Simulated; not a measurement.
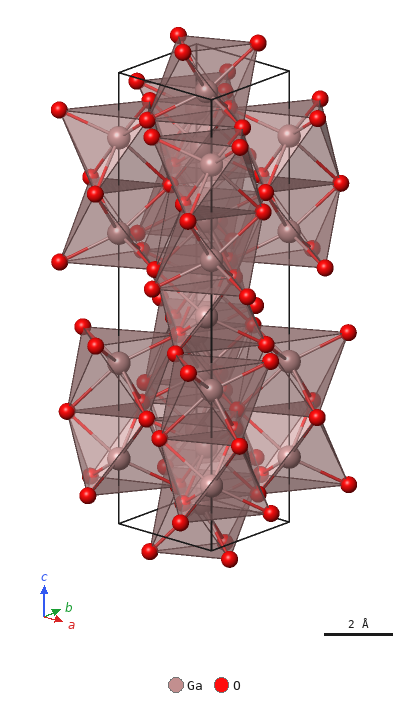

**Figure 1.** The structure as given in the input (polyhedral view of the cell 3 times as large as that of the calculation, set on its symmetry axes, seen slightly off an axis; polyhedra are completed across the faces of the cell).

## Run report: Ga₂O₃, single-point calculation

- system: Ga₂O₃ (R-3c, 10 atoms in the cell)
- method: DFT, PBE, plane waves, PAW, no spin polarisation

The structure derives from an entry of the Crystallography Open Database.

Input
```yaml
crystal:
  lattice:
    - [2.5285773604, 1.4598748197, 4.5403117889]
    - [-2.5285773604, 1.4598748197, 4.5403117889]
    - [0.0, -2.9197496394, 4.5403117889]
  atoms:
    - { symbol: Ga, position: [0.3558297242, 0.3558297242, 0.3558297242] }
    - { symbol: Ga, position: [0.1441702758, 0.1441702758, 0.1441702758] }
    - { symbol: Ga, position: [0.6441702758, 0.6441702758, 0.6441702758] }
    - { symbol: Ga, position: [0.8558297242, 0.8558297242, 0.8558297242] }
    - { symbol: O, position: [0.5531490206, 0.9468509794, 0.25] }
    - { symbol: O, position: [0.25, 0.5531490206, 0.9468509794] }
    - { symbol: O, position: [0.9468509794, 0.25, 0.5531490206] }
    - { symbol: O, position: [0.4468509794, 0.0531490206, 0.75] }
    - { symbol: O, position: [0.75, 0.4468509794, 0.0531490206] }
    - { symbol: O, position: [0.0531490206, 0.75, 0.4468509794] }
basis:
  ecutwfc: 420
kpoints:
  mp_grid: { grid: [3, 3, 3] }
  band_path:
    path:
      - [[0.0, 0.0, 0.0], [0.5, 0.5, 0.5], [0.76440963, 0.23559037, 0.5]]
      - [[0.5, -0.23559037, 0.23559037], [0.5, 0.0, 0.0], [0.0, 0.0, 0.0], [0.36779519, -0.36779519, 0.0]]
      - [[0.63220481, 0.0, 0.36779519], [0.5, 0.0, 0.5], [0.0, 0.0, 0.0]]
    npoints: 14
hamiltonian:
  xc: pbe
scf:
  occupations: { method: fixed }
  n_extra_bands: 25
output:
  forces: true
  stress: true
  eigenvalues: true
  populations: true
  dos: { projected: true, de: 0.02, nscf_kmesh: { grid: [5, 5, 5] } }
  bader: true
  write_density: true
  write_potential: true
  elf: true
  volumetric_format: npy
```

Run as:
```bash
dft run input.yaml --threads 1 --pin off --max-ram 2560MiB --backend cpu --events-out ev --progress --plain --runs-dir out
```

Log
```
scf.n_extra_bands = 25 over 44 filled bands (N_el = 88.0): the run solves 69 bands
Engine: dft, aarch64-unknown-linux-gnu
Pseudopotentials: kind: paw
Pseudopotential: Ga, paw, valence charge 13, recommended cutoff 420 eV (normal), Ga.paw
Pseudopotential: O, paw, valence charge 6, recommended cutoff 420 eV (normal), O.paw
Functional definition: PBE
  parameter kappa = 0.804
  parameter beta = 0.06672455060314922
  exchange = pbe_x(kappa = kappa, mu = beta*pi^2/3)
  correlation = pbe_c(beta = beta)
Crystal: 10 atoms, lattice volume = 100.561 Å³
Basis set: ecut = 420 eV, 1929 PW (Γ), exchange–correlation on 80×80×80 points (8 copies of the dense FFT grid, shifted against one another)
Bands: 69, of which v1, the nominal top of the filled ones, is band 44 counted from 1 (43 counted from 0)
Symmetry: 12 space group operations
Space group: R-3c (ITA 167), of the structure as read, at distance tolerance 4.7e-5 Å
k-points: 6 of 27
Non-local potential: Ga, projectors of the file, l = 0: 2, l = 1: 2, l = 2: 3, l = 3: 1
Non-local potential: O, projectors of the file, l = 0: 2, l = 1: 2, l = 2: 1
PAW form: soft (Blöchl's): semilocal exchange-correlation on the pseudo side does not see the compensation charge
PAW one-centre angular grid: Ga, 590 points (default); XC on 64 Gauss nodes
PAW one-centre angular grid: O, 110 points (default); XC on 64 Gauss nodes
Initial density: superposition of atomic densities (neutral atoms: chi_scale 0, normalization atom), corrected by the library's trained network
Initial wavefunctions: pseudopotential atomic-orbital guess
Functional: x = pbe(κ = 0.804, μ = 0.2195149727645171), c = pbe(β = 0.06672455060314922)
SCF iter   1: F=—  HF=-18539.802562 eV  |F-HF|=—  |Δ(HF+E_count)|=         —  Δρ=1.04e-3  dr2=2.41e-4  ethr=1.77e-3  ⟨swp⟩=4.7  Hψ=1324  notcnv=0  defer=135
preconditioner: auto → Resta (q_TF=auto, 2.668 Å⁻¹)  ε∞=3.5  [insulator: Δε(μ)=2.458 eV  Ē_g=21.874 eV  n_scr=26 (ndim 8)  ℏωp=34.7 eV  f_vac=0.017  ε∞_Penn≈3.5]
SCF iter   2: F=—  HF=-18539.803148 eV  |F-HF|=—  |Δ(HF+E_count)|=   5.86e-4  Δρ=5.82e-4  dr2=7.57e-5  ethr=2.74e-7  ⟨swp⟩=3.0  Hψ=814  notcnv=0  defer=138
SCF iter   3: F=—  HF=-18539.803583 eV  |F-HF|=—  |Δ(HF+E_count)|=   4.34e-4  Δρ=1.95e-4  dr2=2.08e-5  ethr=8.60e-8  ⟨swp⟩=2.0  Hψ=564  notcnv=0  defer=134
SCF iter   4: F=—  HF=-18539.803581 eV  |F-HF|=—  |Δ(HF+E_count)|=   1.36e-6  Δρ=4.23e-5  dr2=8.77e-7  ethr=2.36e-8  ⟨swp⟩=2.0  Hψ=525  notcnv=0  defer=135
SCF iter   5: F=—  HF=-18539.803583 eV  |F-HF|=—  |Δ(HF+E_count)|=   1.94e-6  Δρ=1.47e-5  dr2=1.34e-7  ethr=9.96e-10  ⟨swp⟩=2.0  Hψ=546  notcnv=0  defer=135
SCF iter   6: F=-18539.803584 eV  HF=-18539.803584 eV  |F-HF|=2.31e-9  |Δ(HF+E_count)|=   4.53e-7  Δρ=5.73e-6  dr2=2.48e-8  ethr=1.14e-10  ⟨swp⟩=15.5  Hψ=3434  notcnv=0
SCF 1 converged in 6 iterations: F = -18539.803584 eV  dr2 = 2.48e-8
  greatest PAW one-centre occupation: 0.998 electrons in one spin orbital (limit 2), on the Ga atom at site 2 (counted from 0), in its partial waves of l = 2
NSCF: frozen V_eff on 101 k-points
NSCF: frozen V_eff on 19 k-points
SCF converged after 6 iterations
Free energy (F): -18539.803584 eV
Harris-Foulkes:  -18539.803584 eV  (|F-HF|=2.31e-9)
Internal energy: -18539.803584 eV  (E = F + TS)
E sigma→0 (E₀):  -18539.803584 eV
Fermi energy:    8.545590 eV
--- Per-component energies (eV) ---
  E_band       = -38.430850
  E_kinetic    = 1517.157731
  E_local      = -8662.657038  (includes V_loc(G=0)·N_el)
  E_nonlocal   = 2022.748337
  E_hartree    = 3901.990117
  E_xc         = -711.164751
  E_vxc        = -788.827583  (∫ρ·V_xc dr)
  E_paw        = -8946.119593  (= ΣΔE_a)
  E_vpaw       = -1930.835601  (= ΣTr[D̂ρ^β])
  E_aug_tail   = 0.014267  (compensation charges beyond the density's cutoff)
  E_ewald      = -7661.772654
  E_smearing   = -0.000000  (= −TS)
  E_closure    = -0.000000  (closes the sum)
  Σ components = -18539.803584   (vs F -18539.803584, Δ=0.00e0)
--- Forces (eV/Å), atoms counted from 1 ---
  atom   1  Ga     0.00000000    -0.00000000    -0.00000434
  atom   2  Ga     0.00000000    -0.00000000     0.00000434
  atom   3  Ga    -0.00000000     0.00000000     0.00000434
  atom   4  Ga    -0.00000000     0.00000000    -0.00000434
  atom   5  O     -0.00000036     0.00000000    -0.00000000
  atom   6  O      0.00000018    -0.00000031     0.00000000
  atom   7  O      0.00000018     0.00000031    -0.00000000
  atom   8  O      0.00000036    -0.00000000     0.00000000
  atom   9  O     -0.00000018     0.00000031    -0.00000000
  atom  10  O     -0.00000018    -0.00000031     0.00000000
  max |Σ_I F_I| component: 8.10e-18 eV/Å
--- Stress (GPa, compression-positive) ---
       -0.000640       0.000000      -0.000000
        0.000000      -0.000640      -0.000000
       -0.000000      -0.000000       0.000317
  P = ⅓ Tr σ = -0.0003 GPa (-0.003 kbar)
--- Band table (eV; the first three rows and the last of 6) ---
  k-point 0: bands = ["-10.0703", "-8.2297", "-8.2297", "-8.1936", "-8.1789", "-8.1789", "-4.1407", "-4.1407", "-4.0613", "-4.0613", "-4.0002", "-3.9652", "-3.9269", "-3.9269", "-3.8971", "-3.8971", "-3.8540", "-3.8540", "-3.7850", "-3.7848", "-3.7848", "-3.7839", "-3.5563", "-3.5563", "-2.9998", "-2.9998", "1.5940", "2.2761", "3.5598", "3.5598", "4.5480", "4.7448", "5.1773", "5.1773", "5.4789", "7.6082", "7.6082", "8.0908", "8.0908", "8.2857", "8.2857", "8.2934", "8.3707", "8.3707", "11.0066", "14.9235", "15.1755", "17.1228", "18.4598", "18.4670", "18.4670", "19.3130", "19.5089", "19.5089", "20.5780", "21.2920", "21.2920", "21.8582", "22.2189", "22.2189", "24.9257", "24.9269", "24.9269", "26.3340", "26.9559", "27.8719", "27.8719", "28.9158", "28.9158"]
  k-point 1: bands = ["-9.6243", "-8.6876", "-8.2696", "-8.2569", "-8.2005", "-8.1804", "-4.1015", "-4.0835", "-4.0435", "-4.0355", "-3.9974", "-3.9754", "-3.9381", "-3.9321", "-3.9073", "-3.9034", "-3.8713", "-3.8557", "-3.8208", "-3.7897", "-3.7803", "-3.6824", "-3.5779", "-3.5291", "-3.2923", "-3.1515", "2.0653", "2.5409", "2.6420", "4.1034", "4.7769", "5.4096", "5.4591", "6.1533", "6.5436", "6.6919", "6.9648", "7.0498", "7.6315", "7.6544", "7.9113", "7.9878", "8.4200", "8.5456", "13.3493", "14.7194", "15.3661", "15.9734", "17.5749", "17.9300", "19.0875", "19.7222", "19.9460", "20.2138", "20.7662", "20.8683", "21.0613", "21.6812", "22.0023", "22.7768", "23.6339", "23.8706", "24.6539", "24.8444", "25.6833", "26.4612", "27.5439", "27.7006", "28.8710"]
  k-point 2: bands = ["-9.5364", "-8.5030", "-8.3900", "-8.3608", "-8.2536", "-8.1977", "-4.1343", "-4.0705", "-4.0569", "-4.0321", "-4.0225", "-3.9878", "-3.9751", "-3.9741", "-3.9169", "-3.8629", "-3.8576", "-3.8392", "-3.8105", "-3.7972", "-3.7886", "-3.7212", "-3.6569", "-3.5305", "-3.4134", "-2.9584", "2.2180", "2.6909", "3.4348", "4.3066", "4.6109", "5.1113", "5.3955", "5.7936", "5.9736", "6.4604", "7.0794", "7.2187", "7.7427", "7.8071", "7.8556", "8.1202", "8.1263", "8.3635", "13.7253", "14.9046", "15.7281", "16.2984", "17.5558", "17.6097", "18.1083", "19.9651", "19.9995", "20.0617", "20.4343", "20.7027", "21.4028", "21.5955", "22.3119", "22.5771", "23.9906", "24.1386", "24.7361", "24.9261", "25.2288", "26.1877", "26.8359", "27.6758", "28.7486"]
  k-point 5: bands = ["-9.1171", "-9.0074", "-8.4785", "-8.2862", "-8.2540", "-8.1627", "-4.1046", "-4.0708", "-4.0558", "-4.0168", "-4.0128", "-4.0000", "-3.9764", "-3.9613", "-3.9476", "-3.8731", "-3.8446", "-3.8365", "-3.8258", "-3.7818", "-3.7538", "-3.7443", "-3.7130", "-3.6753", "-3.1635", "-3.0717", "2.4775", "3.1696", "3.3767", "3.8070", "4.7308", "5.0376", "5.5763", "5.9248", "6.2750", "6.4784", "6.6739", "7.0482", "7.6158", "7.6219", "7.8628", "7.9781", "8.1619", "8.2141", "14.7713", "14.8760", "15.7484", "15.7562", "16.9176", "17.9953", "18.6724", "19.0154", "20.2082", "20.2639", "20.9813", "21.3111", "21.4759", "21.6837", "21.9274", "22.0447", "23.2681", "23.6184", "24.0995", "24.9537", "25.3095", "25.3469", "27.3521", "28.0376", "29.5161"]
--- Löwdin populations: 10 sites ---
  site symbol       q [e]
     0     Ga     11.9865
     1     Ga     11.9865
     2     Ga     11.9865
     3     Ga     11.9865
     4      O      6.6334
     5      O      6.6334
     6      O      6.6334
     7      O      6.6334
     8      O      6.6334
     9      O      6.6334
  spilling = 0.002882 (of n_electrons = 88.000000)
--- Bader charges: 10 sites ---
  site symbol  charge [e]  shift [e]
     0     Ga      1.8940     0.0101
     1     Ga      1.8939     0.0101
     2     Ga      1.8939     0.0101
     3     Ga      1.8940     0.0101
     4      O     -1.2626     0.0068
     5      O     -1.2626     0.0068
     6      O     -1.2626     0.0068
     7      O     -1.2626     0.0068
     8      O     -1.2626     0.0068
     9      O     -1.2626     0.0068
  estimated error of the sums over rays = 3.1e-4 e
```

File bader_charges.tsv
```
# site	symbol	x_ang	y_ang	z_ang	partial_charge_e	electrons	volume_ang3	relative_density_drop	shared_charge_e	partial_wave_shift_e
# quadrature_error_electrons = 3.1e-4
0	Ga	0.0000	0.0000	4.8467	1.89396	29.10604	7.70	-	1.89396	0.01015
1	Ga	0.0000	0.0000	1.9637	1.89395	29.10605	7.70	-	1.89395	0.01015
2	Ga	0.0000	0.0000	8.7742	1.89394	29.10606	7.70	-	1.89394	0.01015
3	Ga	0.0000	0.0000	11.6572	1.89396	29.10604	7.70	-	1.89396	0.01015
4	O	-0.9955	1.4599	7.9455	-1.26263	9.26263	11.63	-	-1.26263	0.00677
5	O	-0.7665	-1.5921	7.9455	-1.26263	9.26263	11.63	-	-1.26263	0.00677
6	O	1.7620	0.1322	7.9455	-1.26263	9.26263	11.63	-	-1.26263	0.00677
7	O	0.9955	-1.4599	5.6754	-1.26264	9.26264	11.63	-	-1.26264	0.00677
8	O	0.7665	1.5921	5.6754	-1.26264	9.26264	11.63	-	-1.26264	0.00677
9	O	-1.7620	-0.1322	5.6754	-1.26265	9.26265	11.63	-	-1.26265	0.00677
```

Summary

- outcome: converged
- space group (tolerance 0.01 Å): R-3c (167)
- electrons treated: 88
- free energy: −18539.8036 eV
- Fermi energy: 8.546 eV
- gap on the k-point mesh: 2.46 eV
- gap on the band path: 2.40 eV
- pressure: 0.00 GPa
- largest force (length of the vector): under 0.001 eV/Å
- hardware: 1 thread of Arm Neoverse V2, 24 GiB of memory available, shared host
- wall time: 1.7 min
- peak memory: 0.55 GiB

Remarks

These settings are looser than, or depart from, a standard set-up, so the numbers are not reference values for this system.
